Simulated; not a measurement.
## Ca_Ga in GaN (P6_3mc), charge −1

Aim: the structure, spin and electronic states of Ca_Ga in GaN (P6_3mc) with charge −1. The model is a cell of 72 host atoms with 1 Ga taken out and 1 Ca put in.

Calculated with an electronic-structure code; plane-wave PAW DFT, r2SCAN; relaxation and single points of a defect supercell at fixed charge in a uniform background.

### 1. Starting point

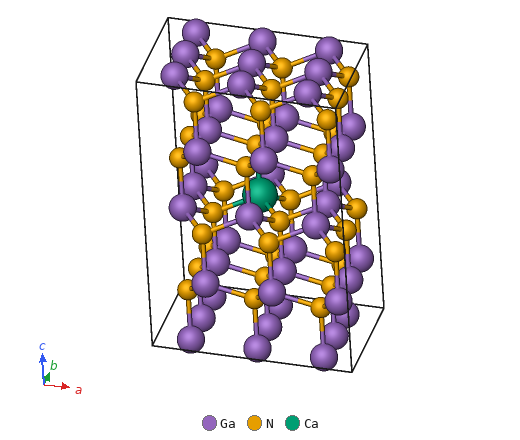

Start, viewed slightly off an axis; gallium purple, nitrogen orange, calcium teal. Some periodic images of atoms are drawn too.

The cell holds 72 atoms: 35 Ga, 36 N and 1 Ca. Its edges and angles: a = 9.550 Å, b = 9.550 Å, c = 10.368 Å, α = 90.0°, β = 90.0°, γ = 120.0°. It derives from GaN (space group P6_3mc). Nearest the centre at fractional (0.444, 0.556, 0.500): Ca34 at 0.00 Å, N11 at 1.95 Å, N43 at 1.95 Å, N35 at 1.95 Å, N40 at 1.95 Å, Ga9 at 3.18 Å, Ga13 at 3.18 Å, Ga41 at 3.18 Å. The cell carries charge −1.

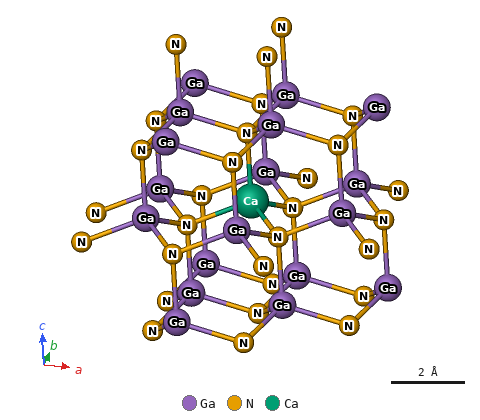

The atoms within 5 Å of the centre.

Coordinates:

```xyz
72
Lattice="9.5498 0.0000 0.0000 -4.7749 8.2704 0.0000 0.0000 0.0000 10.3677" Properties=species:S:1:pos:R:3 pbc="T T T"
Ga    1.5916    0.9189    2.5873
Ga    0.0000    1.8379    5.1792
N     1.5916    0.9189    4.5405
N     0.0000    1.8379    1.9486
Ga    1.5916    0.9189    7.7711
Ga    0.0000    1.8379   10.3630
N     1.5916    0.9189    9.7243
N     0.0000    1.8379    7.1324
Ga    0.0000    3.6757    2.5873
Ga   -1.5916    4.5947    5.1792
N     0.0000    3.6757    4.5405
N    -1.5916    4.5947    1.9486
Ga    0.0000    3.6757    7.7711
Ga   -1.5916    4.5947   10.3630
N     0.0000    3.6757    9.7243
N    -1.5916    4.5947    7.1324
Ga   -1.5916    6.4325    2.5873
Ga   -3.1833    7.3515    5.1792
N    -1.5916    6.4325    4.5405
N    -3.1833    7.3515    1.9486
Ga   -1.5916    6.4325    7.7711
Ga   -3.1833    7.3515   10.3630
N    -1.5916    6.4325    9.7243
N    -3.1833    7.3515    7.1324
Ga    4.7749    0.9189    2.5873
Ga    3.1833    1.8379    5.1792
N     4.7749    0.9189    4.5405
N     3.1833    1.8379    1.9486
Ga    4.7749    0.9189    7.7711
Ga    3.1833    1.8379   10.3630
N     4.7749    0.9189    9.7243
N     3.1833    1.8379    7.1324
Ga    3.1833    3.6757    2.5873
Ca    1.5916    4.5947    5.1792
N     3.1833    3.6757    4.5405
N     1.5916    4.5947    1.9486
Ga    3.1833    3.6757    7.7711
Ga    1.5916    4.5947   10.3630
N     3.1833    3.6757    9.7243
N     1.5916    4.5947    7.1324
Ga    1.5916    6.4325    2.5873
Ga    0.0000    7.3515    5.1792
N     1.5916    6.4325    4.5405
N     0.0000    7.3515    1.9486
Ga    1.5916    6.4325    7.7711
Ga    0.0000    7.3515   10.3630
N     1.5916    6.4325    9.7243
N     0.0000    7.3515    7.1324
Ga    7.9582    0.9189    2.5873
Ga    6.3665    1.8379    5.1792
N     7.9582    0.9189    4.5405
N     6.3665    1.8379    1.9486
Ga    7.9582    0.9189    7.7711
Ga    6.3665    1.8379   10.3630
N     7.9582    0.9189    9.7243
N     6.3665    1.8379    7.1324
Ga    6.3665    3.6757    2.5873
Ga    4.7749    4.5947    5.1792
N     6.3665    3.6757    4.5405
N     4.7749    4.5947    1.9486
Ga    6.3665    3.6757    7.7711
Ga    4.7749    4.5947   10.3630
N     6.3665    3.6757    9.7243
N     4.7749    4.5947    7.1324
Ga    4.7749    6.4325    2.5873
Ga    3.1833    7.3515    5.1792
N     4.7749    6.4325    4.5405
N     3.1833    7.3515    1.9486
Ga    4.7749    6.4325    7.7711
Ga    3.1833    7.3515   10.3630
N     4.7749    6.4325    9.7243
N     3.1833    7.3515    7.1324
```

The host's dielectric constants go in as inputs: (5.83, 5.83, 6.02) for the electrons alone, (10.10, 10.10, 11.19) with the ions, computed on the host (DFPT, PBEsol, on the r2SCAN cell), and a cell off the functional's own equilibrium shifts the ionic part.

The cell's shortest repeat is 9.5 Å.

### 2. Relaxing the atoms, r2SCAN

Random displacements of about 0.05 Å break the site symmetry at the start, so that the relaxation can reach a distorted minimum if there is one. Forces are taken at one point at (¼, ¼, ¼). The cell holds 1 electron more than the neutral one, with a uniform background that keeps it neutral on the whole.

Input file qm1.relax/input.yaml:

```yaml
crystal:
  lattice:
    - [9.54981763, 0.0, 0.0]
    - [-4.77490882, 8.27038467, 0.0]
    - [0.0, 0.0, 10.36766323]
  atoms:
    - { symbol: Ga, position: [0.22222222, 0.11111111, 0.24955312] }
    - { symbol: Ga, position: [0.11111111, 0.22222222, 0.49955312] }
    - { symbol: "N", position: [0.22222222, 0.11111111, 0.43794688] }
    - { symbol: "N", position: [0.11111111, 0.22222222, 0.18794688] }
    - { symbol: Ga, position: [0.22222222, 0.11111111, 0.74955312] }
    - { symbol: Ga, position: [0.11111111, 0.22222222, 0.99955312] }
    - { symbol: "N", position: [0.22222222, 0.11111111, 0.93794688] }
    - { symbol: "N", position: [0.11111111, 0.22222222, 0.68794688] }
    - { symbol: Ga, position: [0.22222222, 0.44444444, 0.24955312] }
    - { symbol: Ga, position: [0.11111111, 0.55555556, 0.49955312] }
    - { symbol: "N", position: [0.22222222, 0.44444444, 0.43794688] }
    - { symbol: "N", position: [0.11111111, 0.55555556, 0.18794688] }
    - { symbol: Ga, position: [0.22222222, 0.44444444, 0.74955312] }
    - { symbol: Ga, position: [0.11111111, 0.55555556, 0.99955312] }
    - { symbol: "N", position: [0.22222222, 0.44444444, 0.93794688] }
    - { symbol: "N", position: [0.11111111, 0.55555556, 0.68794688] }
    - { symbol: Ga, position: [0.22222222, 0.77777778, 0.24955312] }
    - { symbol: Ga, position: [0.11111111, 0.88888889, 0.49955312] }
    - { symbol: "N", position: [0.22222222, 0.77777778, 0.43794688] }
    - { symbol: "N", position: [0.11111111, 0.88888889, 0.18794688] }
    - { symbol: Ga, position: [0.22222222, 0.77777778, 0.74955312] }
    - { symbol: Ga, position: [0.11111111, 0.88888889, 0.99955312] }
    - { symbol: "N", position: [0.22222222, 0.77777778, 0.93794688] }
    - { symbol: "N", position: [0.11111111, 0.88888889, 0.68794688] }
    - { symbol: Ga, position: [0.55555556, 0.11111111, 0.24955312] }
    - { symbol: Ga, position: [0.44444444, 0.22222222, 0.49955312] }
    - { symbol: "N", position: [0.55555556, 0.11111111, 0.43794688] }
    - { symbol: "N", position: [0.44444444, 0.22222222, 0.18794688] }
    - { symbol: Ga, position: [0.55555556, 0.11111111, 0.74955312] }
    - { symbol: Ga, position: [0.44444444, 0.22222222, 0.99955312] }
    - { symbol: "N", position: [0.55555556, 0.11111111, 0.93794688] }
    - { symbol: "N", position: [0.44444444, 0.22222222, 0.68794688] }
    - { symbol: Ga, position: [0.55555556, 0.44444444, 0.24955312] }
    - { symbol: Ca, position: [0.44444444, 0.55555556, 0.49955312] }
    - { symbol: "N", position: [0.55555556, 0.44444444, 0.43794688] }
    - { symbol: "N", position: [0.44444444, 0.55555556, 0.18794688] }
    - { symbol: Ga, position: [0.55555556, 0.44444444, 0.74955312] }
    - { symbol: Ga, position: [0.44444444, 0.55555556, 0.99955312] }
    - { symbol: "N", position: [0.55555556, 0.44444444, 0.93794688] }
    - { symbol: "N", position: [0.44444444, 0.55555556, 0.68794688] }
    - { symbol: Ga, position: [0.55555556, 0.77777778, 0.24955312] }
    - { symbol: Ga, position: [0.44444444, 0.88888889, 0.49955312] }
    - { symbol: "N", position: [0.55555556, 0.77777778, 0.43794688] }
    - { symbol: "N", position: [0.44444444, 0.88888889, 0.18794688] }
    - { symbol: Ga, position: [0.55555556, 0.77777778, 0.74955312] }
    - { symbol: Ga, position: [0.44444444, 0.88888889, 0.99955312] }
    - { symbol: "N", position: [0.55555556, 0.77777778, 0.93794688] }
    - { symbol: "N", position: [0.44444444, 0.88888889, 0.68794688] }
    - { symbol: Ga, position: [0.88888889, 0.11111111, 0.24955312] }
    - { symbol: Ga, position: [0.77777778, 0.22222222, 0.49955312] }
    - { symbol: "N", position: [0.88888889, 0.11111111, 0.43794688] }
    - { symbol: "N", position: [0.77777778, 0.22222222, 0.18794688] }
    - { symbol: Ga, position: [0.88888889, 0.11111111, 0.74955312] }
    - { symbol: Ga, position: [0.77777778, 0.22222222, 0.99955312] }
    - { symbol: "N", position: [0.88888889, 0.11111111, 0.93794688] }
    - { symbol: "N", position: [0.77777778, 0.22222222, 0.68794688] }
    - { symbol: Ga, position: [0.88888889, 0.44444444, 0.24955312] }
    - { symbol: Ga, position: [0.77777778, 0.55555556, 0.49955312] }
    - { symbol: "N", position: [0.88888889, 0.44444444, 0.43794688] }
    - { symbol: "N", position: [0.77777778, 0.55555556, 0.18794688] }
    - { symbol: Ga, position: [0.88888889, 0.44444444, 0.74955312] }
    - { symbol: Ga, position: [0.77777778, 0.55555556, 0.99955312] }
    - { symbol: "N", position: [0.88888889, 0.44444444, 0.93794688] }
    - { symbol: "N", position: [0.77777778, 0.55555556, 0.68794688] }
    - { symbol: Ga, position: [0.88888889, 0.77777778, 0.24955312] }
    - { symbol: Ga, position: [0.77777778, 0.88888889, 0.49955312] }
    - { symbol: "N", position: [0.88888889, 0.77777778, 0.43794688] }
    - { symbol: "N", position: [0.77777778, 0.88888889, 0.18794688] }
    - { symbol: Ga, position: [0.88888889, 0.77777778, 0.74955312] }
    - { symbol: Ga, position: [0.77777778, 0.88888889, 0.99955312] }
    - { symbol: "N", position: [0.88888889, 0.77777778, 0.93794688] }
    - { symbol: "N", position: [0.77777778, 0.88888889, 0.68794688] }
  host:
    repeats: [3, 3, 2]
    atoms:
      - { symbol: Ga, position: [0.66666667, 0.33333333, 0.49910624] }
      - { symbol: Ga, position: [0.33333333, 0.66666667, 0.99910624] }
      - { symbol: "N", position: [0.66666667, 0.33333333, 0.87589376] }
      - { symbol: "N", position: [0.33333333, 0.66666667, 0.37589376] }
total_charge: -1
basis:
  ecutwfc: 500
  xc_grid: 2
hamiltonian:
  xc: r2scan
  pseudopotentials: { kind: paw, paw: { folder: soft_1 } }
kpoints:
  mp_grid: { grid: [1, 1, 1], shift: [0.25, 0.25, 0.25] }
scf:
  occupations: { method: fixed }
  max_iter: 60
output:
  forces: true
  charged_corrections:
    epsilon: [5.83, 5.83, 6.02]
    static_epsilon: [10.1, 10.1, 11.19]
    defect_position: [0.444444, 0.555556, 0.499553]
relax:
  f_tol: 0.02
  max_steps: 80
  random_displacement: { amplitude: 0.05, seed: 5597 }
checkpoint:
  write: "../qm1.relax.run"
  compress: false
  write_wavefunctions: true
  write_every: 100000
```

The run is started by

```bash
> dft run input.yaml --threads 4 --pin off --max-ram 15073MiB --backend cpu --events-out ev --progress --plain --runs-dir out
```

Numbers of over 12 decimals in the logs are rounded to 6 here.

What it wrote:

```text
[... repeated set-up lines and file paths are left out, and long positions are rounded to six places ...]
Engine: dft, aarch64-unknown-linux-gnu
Pseudopotentials: kind: paw
Pseudopotential: Ga, paw, valence charge 13, recommended cutoff 500 eV (meta_gga), soft_1/Ga.paw
Pseudopotential: N, paw, valence charge 5, recommended cutoff 500 eV (meta_gga), soft_1/N.paw
Pseudopotential: Ca, paw, valence charge 10, recommended cutoff 500 eV (meta_gga), soft_1/Ca.paw
Functional definition: r2SCAN
  parameter k0 = 0.174
  parameter k1 = 0.065
  parameter a1 = 4.9479
  exchange = r2scan_x(k0 = k0, k1 = k1, a1 = a1)
  correlation = r2scan_c
Crystal: 72 atoms, lattice volume = 818.845 Å³
Basis set: ecut = 500 eV, 20899 PW (Γ), exchange–correlation on 144×144×160 points (8 copies of the dense FFT grid, shifted against one another)
Bands: 395, of which v1, the nominal top of the filled ones, is band 323 counted from 1 (322 counted from 0)
Symmetry: 1 space group operations
k-points: 1
Non-local potential: Ga, projectors of the file, l = 0: 2, l = 1: 2, l = 2: 3, l = 3: 1
Non-local potential: N, projectors of the file, l = 0: 2, l = 1: 2, l = 2: 1
Non-local potential: Ca, projectors of the file, l = 0: 3, l = 1: 2, l = 2: 2
PAW form: soft (Blöchl's): semilocal exchange-correlation on the pseudo side does not see the compensation charge
PAW frozen core: Ga, regenerated for the run's functional (the file was generated under x = pbe(κ = 0.804, μ = 0.219515), c = pbe(β = 0.066725))
PAW frozen core: N, regenerated for the run's functional (the file was generated under x = pbe(κ = 0.804, μ = 0.219515), c = pbe(β = 0.066725))
PAW frozen core: Ca, regenerated for the run's functional (the file was generated under x = pbe(κ = 0.804, μ = 0.219515), c = pbe(β = 0.066725))
PAW one-centre angular grid: Ga, 590 points (default); XC on 160 Gauss nodes
PAW one-centre angular grid: N, 302 points (default); XC on 160 Gauss nodes
PAW one-centre angular grid: Ca, 302 points (default); XC on 160 Gauss nodes
Initial density: superposition of atomic densities (chi_scale 0.1, normalization cell, long waves kept (reshape's long-wave potential 0.18 eV rms))
Initial wavefunctions: pseudopotential atomic-orbital guess
Functional: x = r2scan, c = r2scan; τ floored in thin density (d = 2e-4 eV/Å³)
SCF iter   1: F=—  HF=-148388.911938 eV  |F-HF|=—  |Δ(HF+E_count)|=         —  Δρ=1.13e-1  dr2=1.07e2  dr2_τ=1.09e1  ethr=3.10e-3  ⟨swp⟩=6.0  Hψ=1159  notcnv=0  defer=68
preconditioner: auto → Resta (q_TF=auto, 2.623 Å⁻¹)  ε∞=4.5  [insulator: Δε(μ)=4.220 eV  Ē_g=17.627 eV  n_scr=236 (ndim 8)  ℏωp=32.9 eV  f_vac=0.000  ε∞_Penn≈4.5]
SCF iter   2: F=—  HF=-148366.583380 eV  |F-HF|=—  |Δ(HF+E_count)|=    2.23e1  Δρ=5.13e-2  dr2=1.67e1  dr2_τ=1.35e0  ethr=3.10e-3  ⟨swp⟩=3.0  Hψ=766  notcnv=0  defer=69
SCF iter   3: F=—  HF=-148367.070969 eV  |F-HF|=—  |Δ(HF+E_count)|=   4.88e-1  Δρ=1.72e-2  dr2=2.09e0  dr2_τ=1.67e-1  ethr=2.58e-3  ⟨swp⟩=3.0  Hψ=664  notcnv=0  defer=69
SCF iter   4: F=—  HF=-148366.997589 eV  |F-HF|=—  |Δ(HF+E_count)|=   7.34e-2  Δρ=3.99e-3  dr2=1.16e-1  dr2_τ=1.26e-2  ethr=3.23e-4  ⟨swp⟩=2.0  Hψ=522  notcnv=0  defer=69
SCF iter   5: F=—  HF=-148367.026407 eV  |F-HF|=—  |Δ(HF+E_count)|=   2.88e-2  Δρ=2.49e-3  dr2=3.08e-2  dr2_τ=2.11e-3  ethr=1.79e-5  ⟨swp⟩=3.0  Hψ=654  notcnv=0  defer=70
SCF iter   6: F=—  HF=-148367.018968 eV  |F-HF|=—  |Δ(HF+E_count)|=   7.44e-3  Δρ=4.32e-4  dr2=1.79e-3  dr2_τ=8.69e-5  ethr=4.76e-6  ⟨swp⟩=2.0  Hψ=649  notcnv=0  defer=70
SCF iter   7: F=—  HF=-148367.019390 eV  |F-HF|=—  |Δ(HF+E_count)|=   4.22e-4  Δρ=2.02e-4  dr2=2.82e-4  dr2_τ=4.80e-5  ethr=2.78e-7  ⟨swp⟩=2.0  Hψ=718  notcnv=0  defer=70
SCF iter   8: F=—  HF=-148367.019365 eV  |F-HF|=—  |Δ(HF+E_count)|=   2.50e-5  Δρ=6.60e-5  dr2=3.15e-5  dr2_τ=2.57e-6  ethr=4.36e-8  ⟨swp⟩=2.0  Hψ=651  notcnv=0  defer=70
SCF iter   9: F=-148367.019389 eV  HF=-148367.019391 eV  |F-HF|=2.15e-6  |Δ(HF+E_count)|=   2.56e-5  Δρ=2.39e-5  dr2=4.97e-6  dr2_τ=4.64e-7  ethr=1.55e-9  ⟨swp⟩=4.0  Hψ=1136  notcnv=0
SCF 1 converged in 9 iterations: F = -148367.019389 eV  dr2 = 4.97e-6
  greatest PAW one-centre occupation: 0.996 electrons in one spin orbital (limit 2), on the Ca atom at site 33 (counted from 0), in its partial waves of l = 0
relax step   1: F+E_penalty+E_count = -148367.01938881 eV  Δ(F+E_penalty+E_count) = +0.000e0 eV  max|allowed force component| = 5.117e0 eV/Å  Δτ_max = 0.0000 Å  (9 SCF iters, dr2 threshold 1.00e-5 eV, accepted)
[...]
relax step   2: F+E_penalty+E_count = -148370.45396668 eV  Δ(F+E_penalty+E_count) = -3.435e0 eV  max|allowed force component| = 1.502e0 eV/Å  Δτ_max = 0.1921 Å  (6 SCF iters, dr2 threshold 1.00e-4 eV, accepted)
relax step   3: F+E_penalty+E_count = -148371.12895940 eV  Δ(F+E_penalty+E_count) = -6.750e-1 eV  max|allowed force component| = 2.084e-1 eV/Å  Δτ_max = 0.1060 Å  (6 SCF iters, dr2 threshold 1.00e-4 eV, accepted)
relax step   4: F+E_penalty+E_count = -148371.13708834 eV  Δ(F+E_penalty+E_count) = -8.129e-3 eV  max|allowed force component| = 3.141e-2 eV/Å  Δτ_max = 0.0123 Å  (6 SCF iters, dr2 threshold 2.72e-6 eV, accepted)
[...]
relax step   5: F+E_penalty+E_count = -148371.13747111 eV  Δ(F+E_penalty+E_count) = -3.828e-4 eV  max|allowed force component| = 8.428e-3 eV/Å  Δτ_max = 0.0019 Å  (6 SCF iters, accepted)
NSCF: frozen V_eff on 1 k-points
the band table was solved once a step of the walk had ended and its energy, with any forces and stress, was formed, with the checks that follow a solve (1490 applications of the Hamiltonian). They found nothing against the state; [...]
iter 1 solved again at ethr=3.68e-12 eV; its pass at ethr=3.10e-3 eV (dr2=2.38e-8 eV) is discarded
SCF iter   1: F=—  HF=-148371.137471 eV  |F-HF|=—  |Δ(HF+E_count)|=         —  Δρ=1.78e-6  dr2=2.37e-8  dr2_τ=1.65e-9  ethr=3.68e-12  ⟨swp⟩=2.0  Hψ=1311  notcnv=0
SCF iter   2: F=-148371.137471 eV  HF=-148371.137471 eV  |F-HF|=1.16e-10  |Δ(HF+E_count)|=   1.05e-8  Δρ=7.61e-7  dr2=5.75e-9  dr2_τ=2.98e-10  ethr=3.66e-12  ⟨swp⟩=3.0  Hψ=1041  notcnv=0
SCF 6 converged in 2 iterations: F = -148371.137471 eV  dr2 = 5.75e-9
NSCF: frozen V_eff on 1 k-points
the band table was solved once a step of the walk had ended and its energy, with any forces and stress, was formed, with the checks that follow a solve (1117 applications of the Hamiltonian). They found nothing against the state; [...]
SCF converged after 2 iterations
Free energy (F): -148371.137471 eV
Harris-Foulkes:  -148371.137471 eV  (|F-HF|=1.16e-10)
Internal energy: -148371.137471 eV  (E = F + TS)
E sigma→0 (E₀):  -148371.137471 eV
Fermi energy:    9.678220 eV
--- Per-component energies (eV) ---
  E_band       = -578.548011
  E_kinetic    = 8836.229823
  E_local      = -50630.174542  (includes V_loc(G=0)·N_el)
  E_nonlocal   = -1728.219476
  E_hartree    = 31884.052054
  E_xc         = -4259.474728
  E_vxc        = -5190.313402  (∫ρ·V_xc dr)
  E_paw        = -75953.701016  (= ΣΔE_a)
  E_vpaw       = -15918.259313  (= ΣTr[D̂ρ^β])
  E_aug_tail   = 0.000876  (compensation charges beyond the density's cutoff)
  E_vtau       = 284.084300  (kinetic-family band-sum trace: ∫τ·v_τ [+ j·A + Jᵃ·Aᵃ] dr)
  E_ewald      = -56495.708178
  E_core_change = -24.142285  (= ΣΔE_core)
  E_smearing   = -0.000000  (= −TS)
  E_closure    = 0.000000  (closes the sum)
  E_deformation_potential = -18.254552  (in the stress; not in F)
  Σ components = -148371.137471   (vs F -148371.137471, Δ=0.00e0)
--- Forces (eV/Å), atoms counted from 1 ---
  atom   1  Ga    -0.00158902     0.00263386     0.00237996
  atom   2  Ga    -0.00390579     0.00134771     0.00104143
  [... 6 atoms left out ...]
  atom   9  Ga     0.00293688     0.00209427    -0.00341524
  [... 1 atom left out ...]
  atom  11  N      0.00292942    -0.00064525     0.00219019
  [... 1 atom left out ...]
  atom  13  Ga     0.00060122     0.00031782    -0.00282103
  [... 19 atoms left out ...]
  atom  33  Ga    -0.00042496     0.00111769     0.00047533
  atom  34  Ca     0.00173401    -0.00065768     0.00150933
  atom  35  N      0.00033438    -0.00229546    -0.00020604
  [... 4 atoms left out ...]
  atom  40  N      0.00022489    -0.00061977     0.00211171
  atom  41  Ga    -0.00321087    -0.00479403    -0.00381677
  [... 1 atom left out ...]
  atom  43  N     -0.00024598     0.00188722     0.00355836
  [... 1 atom left out ...]
  atom  45  Ga    -0.00342887     0.00067235     0.00113044
  [... 27 atoms left out ...]
  max |Σ_I F_I| component: 3.79e-3 eV/Å
--- Charged-cell corrections in eV (Makov–Payne, q = -1.000 e, ε = [10.100, 10.100, 11.190]) ---
  F (periodic)     = -148371.137471  (uncorrected; the corrections below are reported, never added to it)
  E_corr1          = +0.209877  (monopole, q²α_M/2ε̄L, of the cell on which ε is isotropic)
  F Makov-Payne    = -148370.927594  (F + E_corr1; no measured alignment; for a localised charge, not one spread in a band: unchecked)
  no potential alignment in this run, which stands beside a crystal: run the host's input off dft write-host-input, and read the two finished runs by dft place-levels (neither reads a slab, a wire or a sheet, whose cell leaves a vacuum)
--- Band table (eV) ---
  k-point 0: bands = ["-29.2141", "-9.7850", "-9.7817", "-9.7436", [... 387 left out ...] "18.6356", "18.7115", "18.7365", "18.7978"]
--- Relaxed structure (5 steps of the walk, 5 accepted, 0 SCFs on fresh bases) ---
  F+E_penalty+E_count = -148371.13747111 eV   max|allowed force component| = 8.428e-3 eV/Å
  atoms:
    - { symbol: Ga, position: [0.222514, 0.110436, 0.249483] }
    - { symbol: Ga, position: [0.108167, 0.221257, 0.498094] }
    [... 6 atoms left out ...]
    - { symbol: Ga, position: [0.217987, 0.441589, 0.247045] }
    [... 1 atom left out ...]
    - { symbol: N, position: [0.193738, 0.430129, 0.428037] }
    [... 1 atom left out ...]
    - { symbol: Ga, position: [0.222001, 0.443526, 0.754135] }
    [... 19 atoms left out ...]
    - { symbol: Ga, position: [0.558108, 0.441295, 0.246834] }
    - { symbol: Ca, position: [0.444706, 0.554607, 0.498256] }
    - { symbol: N, position: [0.569495, 0.429904, 0.428171] }
    [... 4 atoms left out ...]
    - { symbol: N, position: [0.444717, 0.554723, 0.712666] }
    - { symbol: Ga, position: [0.557838, 0.781411, 0.247085] }
    [... 1 atom left out ...]
    - { symbol: N, position: [0.569207, 0.805599, 0.428082] }
    [... 1 atom left out ...]
    - { symbol: Ga, position: [0.555916, 0.777427, 0.754116] }
    [... 27 atoms left out ...]
```

Elapsed: 2.5 min, on 4 threads of Arm Neoverse V2, shared host; peak memory 2.8 GiB.

(Part 1 of 2 ends here.)

[Logs are printed without paths, hosts, clocks, repeated set-up lines and the standing remarks that a program may print on its own settings, such as how far it seeks lower states.]

[Hosts, paths, dates, database ids (printed as entryN), source tags and the programs' standing remarks are cut or masked in the printed files.]

[A defect's name tells the site on which it was built; relaxed atoms can leave that site.]

[For some hosts the program warned that the k-mesh of the response run may be too coarse for force constants and the static dielectric constant; such warnings are not shown here.]
